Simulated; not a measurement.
# Cl_F in ZnF2 (P4_2/mnm), charge −1, part 2 of 2

Aim: the structure, spin and electronic states of Cl_F in ZnF2 (P4_2/mnm) with charge −1. The model is a cell of 72 host atoms with 1 F taken out and 1 Cl put in.

Plane-wave PAW DFT, PBEsol; relaxation and single points of a defect supercell at fixed charge in a uniform background.

So far: The starting structure; Relaxing the atoms, PBEsol.

## Step 2: Relaxing the atoms, PBEsol (continued)

Level of this step: plane-wave PAW DFT, PBEsol; relaxation of all atoms of a defect supercell at fixed charge in a uniform background.

Relaxation path:

```tsv
step	energy less that of the first step (eV)	largest force component (eV/Å)
1	0.0000	3.4467
2	-1.2585	1.4250
3	-1.8424	0.1969
4	-1.8591	0.0336
5	-1.8595	0.0033
```

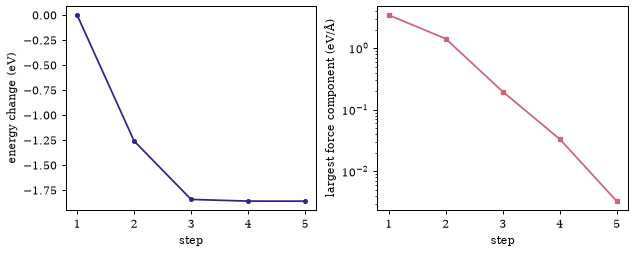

Energy and largest force along the relaxation.

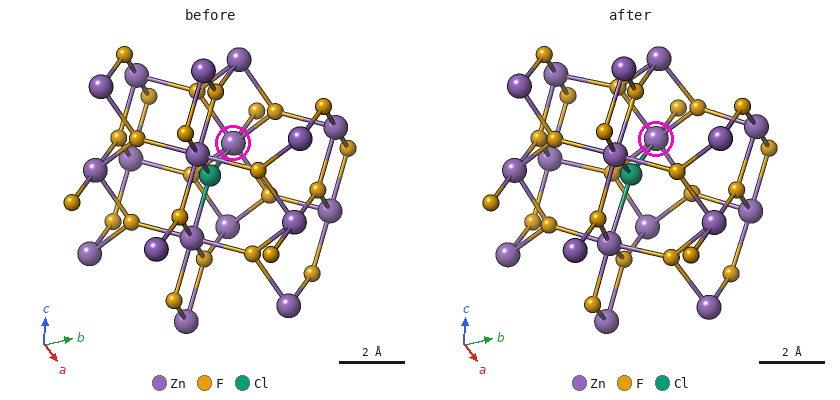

Before and after: the atoms that start within 5 Å of the centre. Zn25, which moves most, is ringed if it is among them.

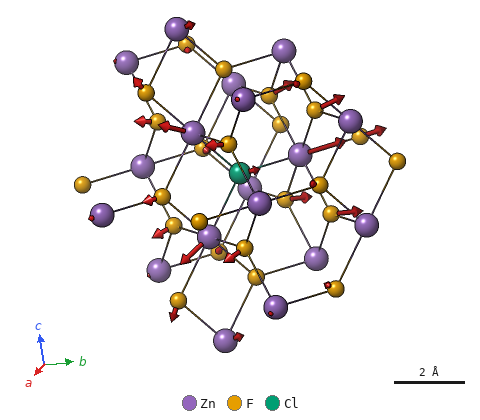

Displacements in the relaxation from the typed sites near the centre, exaggerated, the mean shift taken out; the longest in the cell stands for 0.27 Å.

The atoms that moved most (Å, from the sites as typed, ahead of the random displacement, the mean shift of all atoms taken out):

```tsv
atom	dx	dy	dz	length
Zn25	-0.193	0.189	0.000	0.270
Zn62	0.123	-0.123	-0.088	0.195
Zn68	0.122	-0.123	0.088	0.194
F27	-0.109	0.131	-0.027	0.172
F33	-0.107	0.129	0.031	0.170
F35	-0.122	0.099	0.027	0.160
F29	-0.122	0.099	-0.030	0.160
F30	-0.108	0.101	0.000	0.148
```

The largest force component ends at 0.0033 eV/Å, within the tolerance of 0.02 eV/Å. The energy fell by 1.86 eV, counted from the randomly displaced start.

Neighbours of Cl28 at the end:

```tsv
atom	distance (Å)
Zn25	2.226
Zn62	2.268
Zn68	2.268
F48	2.787
F27	2.957
F33	2.958
F35	2.967
F29	2.968
F71	2.980
F65	2.982
F9	2.999
F15	3.002
```

## Step 3: Single point on the relaxed structure

Defect states can disperse in a cell of this size, so the energy is taken again at a 2×2×2 shifted mesh, on the relaxed structure. This run also reports how far each state near the gap is spread, and the spin density at the nuclei.

The sampling is now a 2×2×2 shifted mesh.

Input file qm1_M1.point/input.yaml:

```yaml
crystal:
  checkpoint: "../qm1_M1.relax.run"
  host: checkpoint
total_charge: -1
basis:
  ecutwfc: 420
  xc_grid: 2
hamiltonian:
  xc: pbesol
kpoints:
  mp_grid: { grid: [2, 2, 2], shift: [0.5, 0.5, 0.5] }
magnetization:
  spin_polarized: true
  initial_magnetization: 1
  spin_locking: { lock_magnetization: hard }
scf:
  occupations: { method: fermi_dirac, width: 0.01 }
  max_iter: 100
output:
  forces: true
  eigenvalues: true
  charged_corrections:
    epsilon: [2.57, 2.57, 2.68]
    static_epsilon: [8.79, 8.79, 6.75]
    defect_position: [0.401918, 0.598082, 0.5]
  eigenstates: { localisation: true }
  populations: true
  efg: {}
  band_densities: [{ bands: [v1, v1] }, { bands: [c1, c1] }]
  write_density: true
  write_potential: true
  volumetric_format: npy
checkpoint:
  read: "../qm1_M1.relax.run"
  write: "../qm1_M1.point.run"
  compress: false
  write_wavefunctions: false
  write_every: 100000
```

Started as:

```sh
> dft run input.yaml --threads 4 --pin off --max-ram 7536MiB --backend cpu --events-out ev --progress --plain --runs-dir out
```

Numbers of over 12 decimals in the logs are rounded to 6 here.

What it wrote:

```text
[...]
crystal.checkpoint: the structure is that of <dir>, a `relax` run, at its step 5: its result, under pbesol at a charge of -1 e; 72 atoms read, 0 with a starting moment; crystal.structure_sha256 for this input is
[...]
Crystal: 72 atoms, lattice volume = 835.407 Å³
Basis set: ecut = 420 eV, 16327 PW (Γ), exchange–correlation on 128×128×128 points (8 copies of the dense FFT grid, shifted against one another)
Bands: 385, of which v1, the nominal top of the filled ones, is band 313 counted from 1 (312 counted from 0)
Symmetry: 1 space group operations
[...]
k-points: 4 of 8 (time reversal used)
[...]
Stability of the state it starts from, as read at its close in the collinear treatment: not read negative (Ritz values of 1 − χ₀K, real part plus size of imaginary part, from 1.0 to 1.5, by its mixing steps under no symmetry); [...]
Starting moments: Σ|m| = 1 μB on 72 of 72 sites; this step starts from the density that it was given
[...]
iter 1 solved again at ethr=1.22e-7 eV; its pass at ethr=3.10e-3 eV (dr2=7.63e-4 eV) is discarded
[...]
SCF iter   7: F=-117446.770152 eV  HF=-117446.770152 eV  |F-HF|=6.98e-10  |Δ(HF+E_count)|=   1.94e-9  Δρ=3.96e-7 (↑3.08e-7 ↓3.96e-7)  dr2=3.76e-9  dr2_m=2.59e-10  M=1.000 μB ∫|m|=1.064 μB  ethr=3.56e-12  ⟨swp⟩=6.0  Hψ=15228  notcnv=0
SCF 1 converged in 7 iterations: F = -117446.770152 eV  dr2 = 3.76e-9
[...]
SCF converged after 7 iterations
[...]
Magnetization: 1.0000 μB (313.0000 up, 312.0000 down)
Absolute magnetization: 1.0278 μB (∫|ρ↑−ρ↓|, with the PAW one-centre terms)
[...]
Per-site moments (μB) at R_I (Å): [(0.00662414, 0.832853), (0.00669256, 0.828488), (0.00352658, 0.833140), [... 69 left out ...]
Free energy (F): -117446.770152 eV
[...]
Internal energy: -117446.770152 eV  (E = F + TS)
E sigma→0 (E₀):  -117446.770152 eV
Fermi energy:    7.885550 (↑ 8.517528, ↓ 5.908075) eV
[...]
--- Forces (eV/Å), atoms counted from 1 ---
  atom   1  Zn     0.00066345     0.00117741    -0.00142207
  atom   2  Zn     0.00072627    -0.00079855     0.00015642
  [... 6 atoms left out ...]
  atom   9  F     -0.00206432    -0.00336778    -0.00588316
  [... 5 atoms left out ...]
  atom  15  F      0.00065775    -0.00092555    -0.00894764
  [... 9 atoms left out ...]
  atom  25  Zn     0.00136837    -0.00168014     0.00086983
  [... 2 atoms left out ...]
  atom  28  Cl     0.00037543    -0.00178208     0.00196507
  atom  29  F      0.00406420     0.00506252     0.01029981
  [... 18 atoms left out ...]
  atom  48  F     -0.00101626     0.00143856     0.00013715
  [... 13 atoms left out ...]
  atom  62  Zn    -0.00235396    -0.00060960    -0.00270479
  [... 2 atoms left out ...]
  atom  65  F     -0.00144562     0.00064405     0.00815448
  [... 2 atoms left out ...]
  atom  68  Zn    -0.00160239     0.00251963     0.00168004
  [... 2 atoms left out ...]
  atom  71  F      0.00241458     0.00194790     0.00709324
  [... 1 atom left out ...]
  max |Σ_I F_I| component: 3.09e-6 eV/Å
--- PAW observables at the nuclei: V_zz in 10²¹ V/m², potentials from the cell's mean, atoms counted from 1 ---
  [... 16 lines on atoms farther from the defect left out ...]
  atom   9  F  V_zz =    -9.029241   η = 0.3725   by run symmetry: allowed
            electrostatic potential = -737.213246 V   contact ρ = 3110.118628 e/Å³   contact ρ_s (e/Å³): all electrons +0.404608, valence +0.427475
  [... 10 lines on atoms farther from the defect left out ...]
  atom  15  F  V_zz =    -9.028362   η = 0.3702   by run symmetry: allowed
[...]
atom  25  Zn V_zz =    -4.353556   η = 0.7139   by run symmetry: allowed
[...]
atom  28  Cl V_zz =   -12.934286   η = 0.5657   by run symmetry: allowed
[...]
atom  29  F  V_zz =    -9.095693   η = 0.4472   by run symmetry: allowed
[...]
atom  48  F  V_zz =    -9.023584   η = 0.1544   by run symmetry: allowed
[...]
atom  62  Zn V_zz =    -2.780664   η = 0.9873   by run symmetry: allowed
[...]
atom  65  F  V_zz =    -9.023882   η = 0.3653   by run symmetry: allowed
[...]
atom  68  Zn V_zz =    -2.771307   η = 0.9866   by run symmetry: allowed
[...]
atom  71  F  V_zz =    -9.024661   η = 0.3677   by run symmetry: allowed
[...]
F Makov-Payne    = n/a  (the rows are of the electrons' constant alone; dft place-levels tells what screens the charge)
[...]
--- Band table (eV; the first three rows and the last of 8) ---
[...]
[... further k-points left out ...]
--- Löwdin populations: 72 sites ---
  site symbol       q [e]    m [muB]
     0     Zn     10.4941     0.0314
     1     Zn     10.4929     0.0323
  [... 6 atoms left out ...]
     8      F      7.7109     0.0043
  [... 5 atoms left out ...]
    14      F      7.7108     0.0043
  [... 9 atoms left out ...]
    24     Zn     10.5193     0.0278
  [... 2 atoms left out ...]
    27     Cl      7.5498     0.0097
    28      F      7.7113     0.0042
  [... 18 atoms left out ...]
    47      F      7.7101     0.0041
  [... 13 atoms left out ...]
    61     Zn     10.5182     0.0273
  [... 2 atoms left out ...]
    64      F      7.7108     0.0043
  [... 2 atoms left out ...]
    67     Zn     10.5182     0.0273
  [... 2 atoms left out ...]
    70      F      7.7108     0.0043
  [... 1 atom left out ...]
  spilling = 0.005083 (of n_electrons = 625.000000)
--- Band densities, each state counted as filled ---
  window                                       electrons  max residual (eV)  cut levels
  bands: [v1, v1]                    1.000000 + 1.000000             6.9e-5           0
  bands: [c1, c1]                    1.000000 + 1.000000             8.3e-5           0
```

Elapsed: 5 min, on 4 threads of Arm Neoverse V1, shared host; peak memory 6 GiB; 20 min of CPU time.

Under PBEsol at a 2×2×2 shifted mesh the largest force component on this structure is 0.01 eV/Å.

From eigenstates.tsv, first k-point; energies on the run's zero. The participation number counts the atoms that a state is spread over, of 72; bands count from 0.

```tsv
spin	band	energy (eV)	occupation	participation	largest share on	share
down	306	3.580	1.00	24.9	Cl28	0.16
down	307	3.614	1.00	33.7	Zn37	0.06
down	308	3.677	1.00	52.8	Zn43	0.04
down	309	3.685	1.00	36.7	Cl28	0.10
down	310	3.737	1.00	17.7	Cl28	0.19
down	311	3.918	1.00	14.1	Cl28	0.19
down	312	7.900	0.00	69.5	Zn61	0.02
down	313	9.230	0.00	60.6	Zn56	0.03
down	314	9.242	0.00	64.0	Zn26	0.03
down	315	9.332	0.00	64.9	Zn67	0.03
down	316	10.105	0.00	66.2	Zn61	0.02
up	307	3.608	1.00	33.7	Zn37	0.06
up	308	3.671	1.00	52.1	Cl28	0.04
up	309	3.679	1.00	38.4	Cl28	0.09
up	310	3.730	1.00	18.0	Cl28	0.18
up	311	3.912	1.00	14.1	Cl28	0.19
up	312	7.858	1.00	69.6	Zn61	0.02
up	313	9.191	0.00	60.8	Zn56	0.03
up	314	9.203	0.00	64.2	Zn26	0.03
up	315	9.294	0.00	65.0	Zn2	0.03
up	316	10.067	0.00	66.2	Zn61	0.02
up	317	10.223	0.00	65.3	Zn62	0.03
```

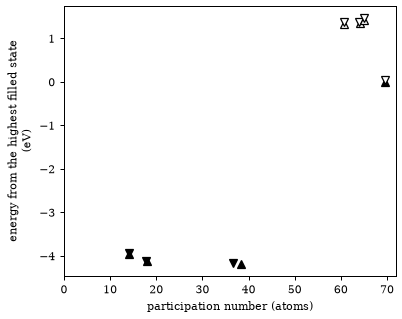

States next to the filling edge at the first k-point: energy against spread. Filled marks are occupied, open marks empty; triangles up and down are the spins.

Under PBEsol at the first k-point of a 2×2×2 shifted mesh, the highest filled state is spin up, spread over 70 of 72 atoms, and the lowest empty one, 0.04 eV above it, is spin down, spread over 70 of 72 atoms.

Valence electrons by atom (Löwdin), nearest atoms first, with the excess over far atoms of the same element, which can also hold differences between inequivalent host sites (the log counts sites from 0):

```tsv
atom	distance from the centre (Å)	electrons	excess
Cl28	0.08	7.550	-
Zn62	2.22	10.518	0.024
Zn68	2.22	10.518	0.024
Zn25	2.30	10.519	0.026
F48	2.71	7.710	0.001
F9	2.94	7.711	0.002
F15	2.95	7.711	0.002
F65	2.96	7.711	0.001
```

The atoms' spheres hold 0.34 of the 1 μB, none over 0.01 μB.

Isotropic hyperfine couplings from the contact spin densities (Fermi contact term with core polarisation, no dipolar part), the largest:

```tsv
atom	isotope	distance from the centre (Å)	contact spin density (e/Å³)	A (MHz)
F54	19F	4.18	0.495	308.7
F42	19F	4.17	0.495	308.7
F30	19F	4.20	0.492	306.9
F40	19F	7.37	0.482	300.4
F52	19F	7.37	0.482	300.4
F46	19F	6.64	0.475	296.4
F47	19F	5.10	0.464	289.5
F53	19F	5.10	0.464	289.3
F51	19F	5.10	0.464	289.3
F45	19F	5.09	0.464	289.2
```

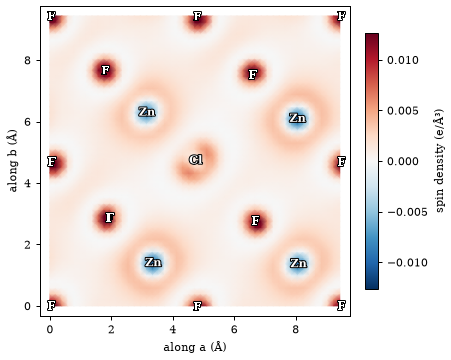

Spin density in the ab plane at fractional z = 0.500, through the centre, with atoms of Zn and F and Cl within 0.45 Å of it.

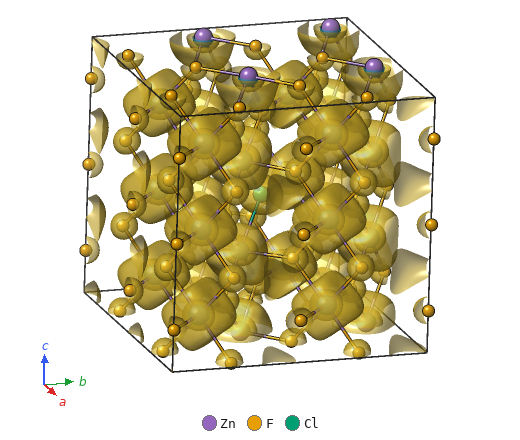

Surfaces of spin density = ±0.0021 e/Å³, which hold about 50 % of the integral of its size. The two colours are the two signs. Bonds to atoms that aren't drawn are left out.

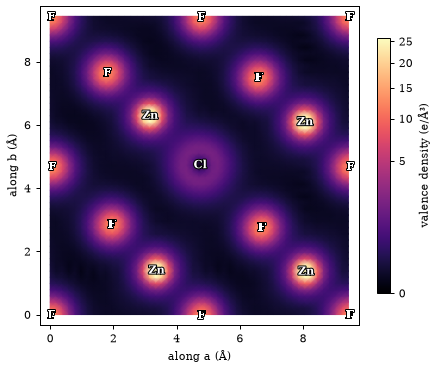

Valence density in the ab plane at fractional z = 0.500, through the centre, with atoms of Zn and F and Cl within 0.45 Å of it. It is the smooth field of the valence electrons, not physical close to the nuclei. The colour scale is stretched toward low values.

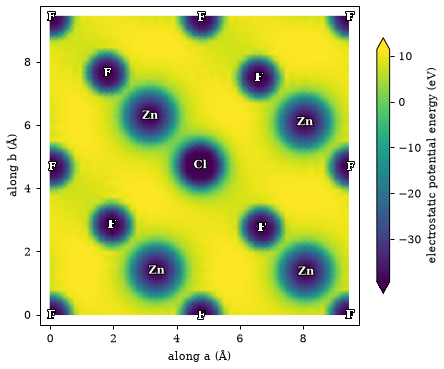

Electrostatic potential energy in the ab plane at fractional z = 0.500, through the centre, with atoms of Zn and F and Cl within 0.45 Å of it. With pseudopotentials it is smooth inside the atoms' cores, unlike the true potential.

## Step 4: One more run at this charge

The first relaxation is repeated from another random start, with a change in its input.

Input file qm1_M1.try0/input.yaml:

```yaml
crystal:
  lattice:
    - [9.43438626, 0.0, 0.0]
    - [0.0, 9.43438626, 0.0]
    - [0.0, 0.0, 9.38579051]
  atoms:
    - { symbol: Zn, position: [0.25, 0.25, 0.16666667] }
    - { symbol: Zn, position: [0.0, 0.0, 0.0] }
[... 6 atom lines left out ...]
    - { symbol: F, position: [0.34808194, 0.34808194, 0.33333333] }
[... 5 atom lines left out ...]
    - { symbol: F, position: [0.34808194, 0.34808194, 0.66666667] }
[... 9 atom lines left out ...]
    - { symbol: Zn, position: [0.25, 0.75, 0.5] }
[... 2 atom lines left out ...]
    - { symbol: Cl, position: [0.40191806, 0.59808194, 0.5] }
    - { symbol: F, position: [0.15191806, 0.65191806, 0.33333333] }
[... 3 atom lines left out ...]
    - { symbol: F, position: [0.34808194, 0.84808194, 0.66666667] }
[... 1 atom line left out ...]
    - { symbol: F, position: [0.15191806, 0.65191806, 0.66666667] }
[... 12 atom lines left out ...]
    - { symbol: F, position: [0.59808194, 0.40191806, 0.5] }
[... 13 atom lines left out ...]
    - { symbol: Zn, position: [0.5, 0.5, 0.33333333] }
[... 2 atom lines left out ...]
    - { symbol: F, position: [0.65191806, 0.65191806, 0.33333333] }
[... 2 atom lines left out ...]
    - { symbol: Zn, position: [0.5, 0.5, 0.66666667] }
[... 2 atom lines left out ...]
    - { symbol: F, position: [0.65191806, 0.65191806, 0.66666667] }
    - { symbol: F, position: [0.59808194, 0.90191806, 0.83333333] }
  host:
    repeats: [2, 2, 3]
    atoms:
      - { symbol: Zn, position: [0.5, 0.5, 0.5] }
      - { symbol: Zn, position: [0.0, 0.0, 0.0] }
      - { symbol: F, position: [0.69616388, 0.69616388, 0.0] }
      - { symbol: F, position: [0.80383612, 0.19616388, 0.5] }
      - { symbol: F, position: [0.30383612, 0.30383612, 0.0] }
      - { symbol: F, position: [0.19616388, 0.80383612, 0.5] }
total_charge: -1
basis:
  ecutwfc: 420
  xc_grid: 2
hamiltonian:
  xc: pbesol
kpoints:
  mp_grid: { grid: [1, 1, 1], shift: [0.25, 0.25, 0.25] }
magnetization:
  spin_polarized: true
  initial_magnetization: 1
  spin_locking: { lock_magnetization: hard }
scf:
  occupations: { method: cold, width: 0.05 }
  max_iter: 100
output:
  forces: true
  charged_corrections:
    epsilon: [2.57, 2.57, 2.68]
    static_epsilon: [8.79, 8.79, 6.75]
    defect_position: [0.401918, 0.598082, 0.5]
relax:
  f_tol: 0.02
  max_steps: 40
  random_displacement: { amplitude: 0.05, seed: 8648 }
```

What it wrote:

```text
[...]
Crystal: 72 atoms, lattice volume = 835.407 Å³
Basis set: ecut = 420 eV, 16327 PW (Γ), exchange–correlation on 128×128×128 points (8 copies of the dense FFT grid, shifted against one another)
Bands: 385, of which v1, the nominal top of the filled ones, is band 313 counted from 1 (312 counted from 0)
Symmetry: 1 space group operations
k-points: 1
[...]
Starting moments: Σ|m| = 1 μB on 72 of 72 sites
[...]
SCF iter   1: F=—  HF=-117521.723416 eV  |F-HF|=—  |Δ(HF+E_count)|=         —  Δρ=9.54e-2 (↑9.39e-2 ↓9.54e-2)  dr2=1.95e2  dr2_m=1.42e-2  M=1.000 μB ∫|m|=1.016 μB  β_m=0.30  ethr=3.10e-3  ⟨swp⟩=6.0  Hψ=3212  notcnv=0  defer=24
[...]
SCF iter  10: F=-117444.776042 eV  HF=-117444.776050 eV  |F-HF|=8.08e-6  |Δ(HF+E_count)|=   3.38e-5  S|Δr|=    0.00e0  Δρ=2.10e-5 (↑2.10e-5 ↓2.07e-5)  dr2=8.97e-6  dr2_m=2.27e-9  M=1.000 μB ∫|m|=1.071 μB  ethr=1.60e-9  ⟨swp⟩=3.0  Hψ=2028  notcnv=0
SCF 1 converged in 10 iterations: F = -117444.776042 eV  dr2 = 8.97e-6
[...]
relax step   1: F+E_penalty+E_count = -117444.77604237 eV  Δ(F+E_penalty+E_count) = +0.000e0 eV  max|allowed force component| = 3.777e0 eV/Å  Δτ_max = 0.0000 Å  (10 SCF iters, dr2 threshold 1.00e-5 eV, accepted)
[...]
relax step   2: F+E_penalty+E_count = -117446.17013659 eV  Δ(F+E_penalty+E_count) = -1.394e0 eV  max|allowed force component| = 1.245e0 eV/Å  Δτ_max = 0.1296 Å  (6 SCF iters, dr2 threshold 1.00e-4 eV, accepted)
[...]
[... 2 atoms left out ...]
  atom  28  Cl     0.00306344    -0.00270441    -0.00014891
  atom  29  F      0.00165508    -0.00071458    -0.00255390
  [... 5 atoms left out ...]
  atom  35  F      0.00262433    -0.00045007     0.00058767
  [... 12 atoms left out ...]
  atom  48  F     -0.01262682     0.01096621     0.00100203
  [... 13 atoms left out ...]
  atom  62  Zn     0.00781373    -0.00294398     0.00175170
  [... 5 atoms left out ...]
  atom  68  Zn     0.00723373    -0.00400104    -0.00151737
[...]
atom  71  F     -0.00409063    -0.00038171    -0.00032723
  [... 1 atom left out ...]
  max |Σ_I F_I| component: 3.16e-6 eV/Å
[...]
--- Band table (eV) ---
[...]
--- Relaxed structure (4 steps of the walk, 4 accepted, 0 SCFs on fresh bases) ---
  F+E_penalty+E_count = -117446.77725059 eV   max|allowed force component| = 1.263e-2 eV/Å
  atoms:
    - { symbol: Zn, position: [0.250744, 0.247638, 0.166149] }
    - { symbol: Zn, position: [0.002228, -0.002577, 0.000264] }
[...]
- { symbol: F, position: [0.356290, 0.337877, 0.330470] }
[...]
- { symbol: F, position: [0.356282, 0.337918, 0.670306] }
[...]
- { symbol: Zn, position: [0.229858, 0.769974, 0.500165] }
[...]
- { symbol: Cl, position: [0.396637, 0.603080, 0.500268] }
    - { symbol: F, position: [0.138721, 0.662521, 0.330339] }
[...]
- { symbol: F, position: [0.138580, 0.662628, 0.669692] }
    [... 12 atoms left out ...]
    - { symbol: F, position: [0.605557, 0.394046, 0.500167] }
    [... 13 atoms left out ...]
    - { symbol: Zn, position: [0.512942, 0.486678, 0.324257] }
    [... 5 atoms left out ...]
    - { symbol: Zn, position: [0.513006, 0.486584, 0.676213] }
    [... 2 atoms left out ...]
    - { symbol: F, position: [0.661850, 0.643218, 0.669962] }
    [... 1 atom left out ...]
[key lines of the parts left out:]
SCF converged after 8 iterations
Magnetization: 1.0000 μB (313.0000 up, 312.0000 down)
Free energy (F): -117446.777251 eV
Fermi energy:    7.885015 (↑ 8.560370, ↓ 5.944598) eV
```

The job ended after 2.9 min (4 threads; peak memory 3.4 GiB; 11 min of CPU time).

What was changed: wide smearing. The energy stays within 0.1 meV, so this change doesn't matter here.

From the caveats of place-levels on the PBEsol run of this state at a 2×2×2 shifted mesh, each cut to its opening words:

- charge −1 (1 μB): it parts from the run at its places by a charge that spreads by about 4.5 Å along one vector (1.6 Å or more is wide), by its potential at epsilon [2.57, 2.57, [...]
- charge −1 (1 μB): a band-filling correction moves a carrier to the host's band edge, which changes its energy by -0.864 eV
- charge −1 (1 μB): its displacements don't fall off away from the defect: farther atoms stand 0.044 Å off the host's places

## Step 5: What came out

- charge: −1
- total moment: 1.00 μB, locked in the input
- energy gained in the first finished relaxation of this state as set up: 1.86 eV, from the randomly displaced start
- largest displacement from the ideal sites: 0.27 Å
- neighbours of Cl28: Zn 2.23, Zn 2.27, Zn 2.27, F 2.79, F 2.96, F 2.96, F 2.97, F 2.97, F 2.98, F 2.98, F 3.00, F 3.00 Å
- move of Cl28 off its site: 0.07 Å
- highest filled state at the first k-point: spin up, spread over 70 of 72 atoms
- lowest empty state at the first k-point: 0.04 eV above it, spin down, spread over 70 of 72 atoms

In words: At charge −1 the cell relaxes by 1.86 eV from its start (a figure that depends in part on that start) in its first finished relaxation; after the last one (PBEsol) atoms stand up to 0.27 Å from the ideal sites; at the first k-point the highest filled state is spread over 70 of 72 atoms and the lowest empty one lies 0.04 eV above it. place-levels (PBEsol) holds charge −1 at 1 μB, and puts (0/−1) at 3.48 eV (with band filling) above the valence top, with a gap of 3.45 eV. The energy fell by 1.860 eV from the randomly displaced start; against the sites as typed, Zn25 ends farthest off, by 0.27 Å, once the mean shift is taken out. Against a neutral run at the same places, place-levels reads the difference in charge as wide (4.53 Å where it is widest against the cell, wide from 1.63 Å); the carrier so read can be that of either run. Under PBEsol at a 2×2×2 shifted mesh, the place-levels run that reads this state adds a band-filling term of -0.86 eV, which it does where it finds carriers beyond a band edge of the host. Under PBEsol the spin or a carrier reads as spread out; as far as it is, those hyperfine couplings shrink as the cell grows and aren't those of a centre alone. Limits: PBEsol makes the gap too small and tends to spread out bound carriers.

[Logs are printed without paths, hosts, clocks, repeated set-up lines and the standing remarks that a program may print on its own settings, such as how far it seeks lower states.]

[Hosts, paths, dates, database ids (printed as entryN), source tags and the programs' standing remarks are cut or masked in the printed files.]

[A defect's name tells the site on which it was built; relaxed atoms can leave that site.]

[For some hosts the program warned that the k-mesh of the response run may be too coarse for force constants and the static dielectric constant; such warnings are not shown here.]
